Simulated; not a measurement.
# Electron–phonon scattering in ZrB2 (P6/mmm), part 2 of 3

Wanted: the electron–phonon coupling λ, α²F(ω) and the phonon-limited resistivity of ZrB2 (P6/mmm), on meshes from cheap to dear.

DFT PBE, scalar-relativistic, plane waves, PAW; PAW set soft_1.

So far. Step 2 (Relaxation): The largest force is now zero by symmetry and the largest stress component 0.0088 GPa. Step 3 (Relaxing tightly for phonons): The largest force is now zero by symmetry and the largest stress component 0.0034 GPa, small enough for phonons. The relaxed cell has a = 3.172, c = 3.542 Å (conventional setting).

### 4. Resistivity: q 3×3×2, k 9×9×6, scattering 12×12×12

Phonons, couplings and the Boltzmann equation in one run.

Contents of input.yaml:

```yaml
crystal:
  lattice:
    - [3.1715479858, 0.0, 0.0]
    - [-1.5857739929, 2.746641125, 0.0]
    - [0.0, 0.0, 3.5423786531]
  atoms:
    - { symbol: Zr, position: [0.0, 0.0, 0.0] }
    - { symbol: B, position: [0.3333333333, 0.6666666667, 0.5] }
    - { symbol: B, position: [0.6666666667, 0.3333333333, 0.5] }
kpoints:
  mp_grid: { grid: [9, 9, 6] }
hamiltonian:
  xc: pbe
  pseudopotentials: { kind: paw, paw: { folder: soft_1 } }
scf:
  occupations: { method: methfessel_paxton, width: 0.2 }
output:
  eigenvalues: true
phonons:
  method: dfpt
  qmesh: [3, 3, 2]
  temperatures: { t_max: 1000, t_step: 50 }
  qpath:
    path:
      - [[0.0, 0.0, 0.0], [0.5, 0.0, 0.0], [0.33333333, 0.33333333, 0.0], [0.0, 0.0, 0.0], [0.0, 0.0, 0.5], [0.5, 0.0, 0.5], [0.33333333, 0.33333333, 0.5], [0.0, 0.0, 0.5]]
      - [[0.5, 0.0, 0.5], [0.5, 0.0, 0.0]]
    npoints: 6
  electrical_resistivity:
    mesh: [12, 12, 12]
    temperatures: [20.0, 50.0, 80.0, 100.0, 150.0, 200.0, 273.0, 300.0, 400.0, 500.0, 600.0, 800.0]
  superconductivity: { mesh: [12, 12, 12] }
```

Launch:

```bash
> dft run input.yaml --threads 16 --pin off --max-ram 92160MiB --backend cuda --events-out ev --progress --plain --runs-dir out --max-vram 78GiB
```

Numbers of over 12 decimals in the logs are rounded to 6 here.

The program printed:

```text
Warning: phonons: the dynamical matrix that this run interpolates holds no multipole term above the dipole-dipole one, and a site of this crystal is no centre of inversion, so its interpolated transverse optical and acoustic branches and sound speeds can stay off near Gamma, and the density of states and the thermodynamics with them. What a run solves at a wave vector of phonons.qpoints, Gamma apart, where the deck admits one, is free of this, and under fd what a larger phonons.supercell samples
[...]
Crystal: 3 atoms, lattice volume = 30.858 Å³
Basis set: ecut = 420 eV, 575 PW (Γ), exchange–correlation on 48×48×48 points (8 copies of the dense FFT grid, shifted against one another)
Bands: 13, of which v1, the nominal top of the filled ones, is band 9 counted from 1 (8 counted from 0)
Symmetry: 24 space group operations
k-points: 48 of 486
[...]
SCF iter   1: F=—  HF=-4499.299391 eV  |F-HF|=—  |Δ(HF+E_count)|=         —  Δρ=5.68e-2  dr2=1.87e0  ethr=3.10e-3  ⟨swp⟩=5.0  Hψ=3050  notcnv=0
[...]
SCF iter   2: F=—  HF=-4498.850482 eV  |F-HF|=—  |Δ(HF+E_count)|=   4.49e-1  S|Δr|=    0.00e0  Δρ=2.80e-2  dr2=4.05e-1  ethr=3.10e-3  ⟨swp⟩=2.3  Hψ=1272  notcnv=0
[...]
SCF iter   8: F=-4498.738296 eV  HF=-4498.738296 eV  |F-HF|=3.64e-12  |Δ(HF+E_count)|=  3.64e-12  S|Δr|=    0.00e0  Δρ=1.41e-7  dr2=5.57e-12  ethr=1.00e-12  ⟨swp⟩=3.7  Hψ=2863  notcnv=0
SCF 1 converged in 8 iterations: F = -4498.738296 eV  dr2 = 5.57e-12
[...]
SCF iter   3: F=-4498.738296 eV  HF=-4498.738296 eV  |F-HF|=5.46e-12  |Δ(HF+E_count)|=  3.64e-12  S|Δr|=    0.00e0  Δρ=3.87e-7  dr2=9.74e-12  ethr=1.00e-12  ⟨swp⟩=2.2  Hψ=2205  notcnv=0
SCF 2 converged in 3 iterations: F = -4498.738296 eV  dr2 = 9.74e-12
[...]
SCF 3 converged in 8 iterations: F = -4498.738296 eV  dr2 = 5.52e-12
[...]
SCF converged after 8 iterations
[...]
mean free path at 80 K (of a tensor a third of its trace): 1364 nm by what each carries, 1112 by the Fermi surface alone
  Hall coefficient in a weak field at 80 K (a third of the trace): -2.468e-9 m³/C (as a tensor it moves by 8.2 % between the two finest meshes); by each state's relaxation time: -2.475e-9 m³/C; by a constant relaxation time: -2.063e-9 m³/C
[...]
the resistivity times a path that all electrons share, by the Fermi surface of the deck's mesh alone (a third of the trace): 2.513e-15 Ω·m²
  not converged in the mesh (λ; λ_tr; the resistivity at 20 K by 95.51 %; the resistivity at 50 K by 42.68 %; the resistivity at 80 K by 27.65 %; the resistivity at 100 K by 23.98 %; the resistivity at 150 K by 19.57 %; the resistivity at 200 K by 17.38 %; the resistivity at 273 K by 15.41 %; the resistivity at 300 K by 14.88 %; the resistivity at 400 K by 13.47 %; the resistivity at 500 K by 12.53 %; the resistivity [...]
  vibrations of 18 cells: unjudged by the run; compare a larger repeat
  the changes of the potential over all sites missed a rigid shift's by 0.00 % (the site terms' by 0.00 %)
  between the force constants' wavevectors the phonons are obtained by Fourier interpolation alone: along a vector of fewer than three repeats the shortest translation of the supercell is 7.085 Å, and under 7.500 Å the phonon self-energy is left out by default: enlarge phonons.supercell (under dfpt, phonons.qmesh)
--- Superconductivity: potentials and phonons of a 3×3×2 supercell ---
           mesh         λ    ħω_log (meV)  μ* declared at (meV)
       12×12×12    0.1111          43.931               55.459
          6×6×6    0.1094          46.385               57.228
          3×3×3    0.1240          48.977               63.791
  λ by the species' shares of the modes' patterns: Zr 0.0573, B 0.0538
  with the Fermi level up to 95.6 meV (the hardest mode) off, states and modes as they are: density of states 0.1165 to 0.1449 /eV of one spin and cell, λ 0.0941 to 0.1240
  transition temperature on the deck's mesh (K), isotropic and anisotropic, restricted to the Fermi surface (FSR) and over the full bandwidth (FBW), and the last with the density of states resolved in a narrower window:
        μ*   McMillan   Allen–Dynes      iso. FSR      iso. FBW    aniso. FSR    aniso. FBW  narrow window
      0.08      0.000         0.000    none_found    none_found    none_found    none_found     none_found
      0.10      0.000         0.000    none_found    none_found    none_found    none_found     none_found
      0.12          -             -    none_found    none_found    none_found    none_found     none_found
      0.13          -             -    none_found    none_found    none_found    none_found     none_found
      0.14          -             -    none_found    none_found    none_found    none_found     none_found
      0.16          -             -    none_found    none_found    none_found    none_found     none_found
      0.20          -             -    none_found    none_found    none_found    none_found     none_found
  none_found: no transition down to 0.1 K
  isotope coefficients −∂ln Tc/∂ln M under μ* = 0.13, the force constants as they are, of the isotropic transitions restricted to the Fermi surface and over the full bandwidth: Zr - and -, B - and -
  converged in the mesh: between neighbouring meshes, the two finest first, λ moves by 1.55 % and 13.41 % and the anisotropic transition temperature over the full bandwidth at μ* = 0.13 by nothing (neither mesh has one) and nothing (neither mesh has one); converged means that the two finest part by at most 2.00 % and 5.00 %
  vibrations of 18 cells: unjudged by the run; compare a larger repeat
[...]
```

The job ended after 9.4 s (1 × NVIDIA GB200 with 16 threads of Arm Neoverse V2, shared host; peak memory 1.3 GiB; 66 s of CPU time).

Numbers from this step:

```
zero-point energy                                                              : 0.2660 eV/cell
share of imaginary modes in the plain interpolation between solved wavevectors : 0
highest frequency, solved or plainly interpolated                              : 770.7 cm⁻¹
Debye temperature (second moment)                                              : 959 K
resistivity at 300 K                                                           : 5.518 μΩ cm, mean of the axes
coupling constant λ                                                            : 0.1111
density of states at the Fermi level                                           : 0.1331 states/eV a spin and cell
log mean phonon energy ħω_log                                                  : 43.93 meV
transport coupling constant λ_tr                                               : 0.113, 0.113, 0.1247 (xx, yy, zz)
Drude plasma energy                                                            : 4.184, 4.184, 4.192 eV (xx, yy, zz)
resistivity times mean free path                                               : 25.21, 25.21, 24.97 × 10⁻¹⁶ Ω m² (xx, yy, zz)
second-moment phonon energy ħω₂                                                : 55.46 meV
```

Some points of the scattering mesh along the symmetry lines, up to three branches each (those of largest λ), at most 39 rows; the frequencies are those of the scattering step, which can differ from the solved and plainly interpolated ones; single rows converge slowly. Mode couplings:

```tsv
q1	q2	q3	branch	ħω (meV)	λ_q	half width (meV)
0.4167	0.1667	0	1	29.02	0.0222	0.00782
0.4167	0.1667	0	4	65.15	0.016	0.0285
0.4167	0.1667	0	5	67.3	0.00604	0.0114
0	0	0.25	3	21.42	0.0178	0.00342
0	0	0.25	7	71.27	0.0202	0.0429
0	0	0.25	8	95.26	0.00643	0.0244
0.3333	0	0.5	1	27.42	0.0285	0.00897
0.3333	0	0.5	5	64.97	0.0198	0.0349
0.3333	0	0.5	7	74.1	0.00818	0.0188
0	0	0.5	1	25.95	0.00805	0.00227
0	0	0.5	3	30	0.214	0.0807
0	0	0.5	6	61.37	0.0287	0.0451
0.5	0	0	1	27.29	0.0318	0.00992
0.5	0	0	5	64.42	0.0121	0.0211
0.5	0	0	7	83.27	0.015	0.0436
```

By its own test the run is not converged in the mesh. λ = 0.111 and 5.52 μΩ cm at 300 K. The run's own test puts 15 % between its two finest meshes on the component of the resistivity at 300 K that moves most, so it is not converged.

### 5. Electron–phonon run: q 3×3×3, k 9×9×9, scattering 18×18×12

The next rung changes the q mesh, which sets the reach of the force constants and couplings; the k mesh of the density and its response; the scattering mesh, which samples the Fermi surface; the phonon self-energy between the q points, now taken in.

input.yaml: that of step 4 with these lines changed.

```diff
@@ -10,3 +10,3 @@
 kpoints:
-  mp_grid: { grid: [9, 9, 6] }
+  mp_grid: { grid: [9, 9, 9] }
 hamiltonian:
@@ -20,3 +20,3 @@
   method: dfpt
-  qmesh: [3, 3, 2]
+  qmesh: [3, 3, 3]
   temperatures: { t_max: 1000, t_step: 50 }
@@ -28,4 +28,4 @@
   electrical_resistivity:
-    mesh: [12, 12, 12]
+    mesh: [18, 18, 12]
     temperatures: [20.0, 50.0, 80.0, 100.0, 150.0, 200.0, 273.0, 300.0, 400.0, 500.0, 600.0, 800.0]
-  superconductivity: { mesh: [12, 12, 12] }
+  superconductivity: { mesh: [18, 18, 12] }
```

The program printed:

```text
[...]
Crystal: 3 atoms, lattice volume = 30.858 Å³
Basis set: ecut = 420 eV, 575 PW (Γ), exchange–correlation on 48×48×48 points (8 copies of the dense FFT grid, shifted against one another)
Bands: 13, of which v1, the nominal top of the filled ones, is band 9 counted from 1 (8 counted from 0)
Symmetry: 24 space group operations
k-points: 60 of 729
[...]
0.20          -             -    none_found    none_found    none_found    none_found     none_found
  none_found: no transition down to 0.1 K
[...]
not converged in the mesh (λ): between neighbouring meshes, the two finest first, λ moves by 15.36 % and the anisotropic transition temperature over the full bandwidth at μ* = 0.13 by nothing (neither mesh has one); converged means that the two finest part by at most 2.00 % and 5.00 %
  vibrations of 27 cells: unjudged by the run; compare a larger repeat
[...]
[key lines of the parts left out:]
SCF converged after 8 iterations
```

It took 19 s on 1 × NVIDIA GB200 with 16 threads; peak memory 3 GiB; 2.4 min of CPU time.

This step gave:

* highest frequency, solved or plainly interpolated: 774.9 cm⁻¹
* resistivity at 300 K: 5.168 μΩ cm, mean of the axes
* coupling constant λ: 0.1047
* density of states at the Fermi level: 0.1261 states/eV a spin and cell
* log mean phonon energy ħω_log: 44.06 meV
* transport coupling constant λ_tr: 0.1053, 0.1053, 0.1165 (xx, yy, zz)
* Drude plasma energy: 4.345, 4.345, 3.97 eV (xx, yy, zz)
* resistivity times mean free path: 24.38, 24.38, 28.15 × 10⁻¹⁶ Ω m² (xx, yy, zz)
* second-moment phonon energy ħω₂: 55.55 meV

By its own test the run is not converged in the mesh. λ = 0.105 and 5.17 μΩ cm at 300 K, against 0.111 and 5.52 in the run with q 3×3×2, k 9×9×6, scattering 12×12×12 (-5.8 % and -6.3 %). The run's own test puts 78 % between its two finest meshes on the component of the resistivity at 300 K that moves most, more than that change. By the run's own test λ moves by 15 % between its two finest scattering meshes.

### 6. Coupling and resistivity: q 6×6×4, k 12×12×12, scattering 24×24×16

The next rung changes the q mesh, which sets the reach of the force constants and couplings; the k mesh of the density and its response; the scattering mesh, which samples the Fermi surface.

input.yaml: that of step 5 with these lines changed.

```diff
@@ -10,3 +10,3 @@
 kpoints:
-  mp_grid: { grid: [9, 9, 9] }
+  mp_grid: { grid: [12, 12, 12] }
 hamiltonian:
@@ -20,3 +20,3 @@
   method: dfpt
-  qmesh: [3, 3, 3]
+  qmesh: [6, 6, 4]
   temperatures: { t_max: 1000, t_step: 50 }
@@ -28,4 +28,4 @@
   electrical_resistivity:
-    mesh: [18, 18, 12]
+    mesh: [24, 24, 16]
     temperatures: [20.0, 50.0, 80.0, 100.0, 150.0, 200.0, 273.0, 300.0, 400.0, 500.0, 600.0, 800.0]
-  superconductivity: { mesh: [18, 18, 12] }
+  superconductivity: { mesh: [24, 24, 16] }
```

The program printed:

```text
[...]
Crystal: 3 atoms, lattice volume = 30.858 Å³
Basis set: ecut = 420 eV, 575 PW (Γ), exchange–correlation on 48×48×48 points (8 copies of the dense FFT grid, shifted against one another)
Bands: 13, of which v1, the nominal top of the filled ones, is band 9 counted from 1 (8 counted from 0)
Symmetry: 24 space group operations
k-points: 133 of 1728
[...]
0.13          -             -    none_found    none_found    none_found    none_found     none_found
      0.14          -             -    none_found    none_found    none_found    none_found     none_found
      0.16          -             -    none_found    none_found    none_found    none_found     none_found
      0.20          -             -    none_found    none_found    none_found    none_found     none_found
  none_found: no transition down to 0.1 K
[...]
vibrations of 144 cells: unjudged by the run; compare a larger repeat
[...]
[key lines of the parts left out:]
SCF converged after 9 iterations
```

Run time: 2.1 min. Hardware: 1 × NVIDIA GB200 with 16 threads; peak memory 11 GiB; 9.1 min of CPU time.

This step gave:

- zero-point energy: 0.2674 eV/cell
- highest frequency, solved or plainly interpolated: 782.8 cm⁻¹
- Debye temperature (second moment): 964 K
- resistivity at 300 K: 5.094 μΩ cm, mean of the axes
- coupling constant λ: 0.1154
- density of states at the Fermi level: 0.1389 states/eV a spin and cell
- log mean phonon energy ħω_log: 44.17 meV
- transport coupling constant λ_tr: 0.1137, 0.1137, 0.1271 (xx, yy, zz)
- Drude plasma energy: 4.547, 4.547, 4.186 eV (xx, yy, zz)
- resistivity times mean free path: 22.01, 22.01, 25.87 × 10⁻¹⁶ Ω m² (xx, yy, zz)
- second-moment phonon energy ħω₂: 55.51 meV

Phonon-limited, linearised Boltzmann equation on a 24x24x16 mesh. The resistivity by temperature; values in μΩ cm:

```tsv
temperature (K)	along x	along z
20	3.0e-4	3.4e-4
50	0.0229	0.0269
80	0.189	0.235
100	0.405	0.515
150	1.19	1.54
200	2.2	2.89
273	3.92	5.19
300	4.60	6.08
400	7.14	9.42
500	9.65	12.7
600	12.1	15.9
800	16.9	22.3
```

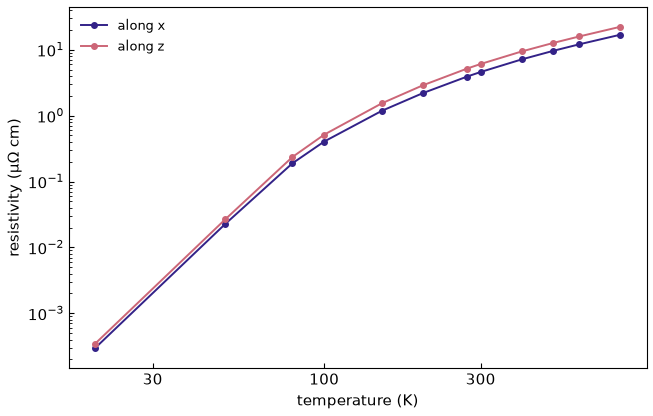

Resistivity against temperature.

By its own test the run is not converged in the mesh. λ = 0.115 and 5.09 μΩ cm at 300 K, against 0.105 and 5.17 in the run with q 3×3×3, k 9×9×9, scattering 18×18×12 (+10.2 % and -1.4 %). The run's own test puts 33 % between its two finest meshes on the component of the resistivity at 300 K that moves most, more than that change. By the run's own test λ moves by 17 % between its two finest scattering meshes.

### 7. Electron–phonon run: q 6×6×4, k 18×18×16, scattering 30×30×20

The next rung changes the k mesh of the density and its response; the scattering mesh, which samples the Fermi surface.

input.yaml: that of step 6 with these lines changed.

```diff
@@ -10,3 +10,3 @@
 kpoints:
-  mp_grid: { grid: [12, 12, 12] }
+  mp_grid: { grid: [18, 18, 16] }
 hamiltonian:
@@ -28,4 +28,4 @@
   electrical_resistivity:
-    mesh: [24, 24, 16]
+    mesh: [30, 30, 20]
     temperatures: [20.0, 50.0, 80.0, 100.0, 150.0, 200.0, 273.0, 300.0, 400.0, 500.0, 600.0, 800.0]
-  superconductivity: { mesh: [24, 24, 16] }
+  superconductivity: { mesh: [30, 30, 20] }
```

The program printed:

```text
[...]
Crystal: 3 atoms, lattice volume = 30.858 Å³
Basis set: ecut = 420 eV, 575 PW (Γ), exchange–correlation on 48×48×48 points (8 copies of the dense FFT grid, shifted against one another)
Bands: 13, of which v1, the nominal top of the filled ones, is band 9 counted from 1 (8 counted from 0)
Symmetry: 24 space group operations
k-points: 333 of 5184
[...]
0.13          -             -    none_found    none_found    none_found    none_found     none_found
      0.14          -             -    none_found    none_found    none_found    none_found     none_found
      0.16          -             -    none_found    none_found    none_found    none_found     none_found
      0.20          -             -    none_found    none_found    none_found    none_found     none_found
  none_found: no transition down to 0.1 K
[...]
vibrations of 144 cells: unjudged by the run; compare a larger repeat
[...]
[key lines of the parts left out:]
SCF converged after 8 iterations
```

The job ended after 2.4 min (1 × NVIDIA GB200 with 16 threads; peak memory 11 GiB; 13 min of CPU time).

Numbers from this step:

* zero-point energy: 0.2671 eV/cell
* highest frequency, solved or plainly interpolated: 782 cm⁻¹
* Debye temperature (second moment): 963 K
* resistivity at 300 K: 5.198 μΩ cm, mean of the axes
* coupling constant λ: 0.1183
* density of states at the Fermi level: 0.1427 states/eV a spin and cell
* log mean phonon energy ħω_log: 44.33 meV
* transport coupling constant λ_tr: 0.1166, 0.1166, 0.1303 (xx, yy, zz)
* Drude plasma energy: 4.477, 4.477, 4.281 eV (xx, yy, zz)
* resistivity times mean free path: 22.3, 22.3, 24.49 × 10⁻¹⁶ Ω m² (xx, yy, zz)
* second-moment phonon energy ħω₂: 55.64 meV

(Continued in part 3 of 3.)

[Logs are printed without paths, hosts, clocks, repeated set-up lines and the standing remarks that a program may print on its own settings, such as how far it seeks lower states.]

[Hosts, paths, dates, database ids (printed as entryN), source tags and the programs' standing remarks are cut or masked in the printed files.]
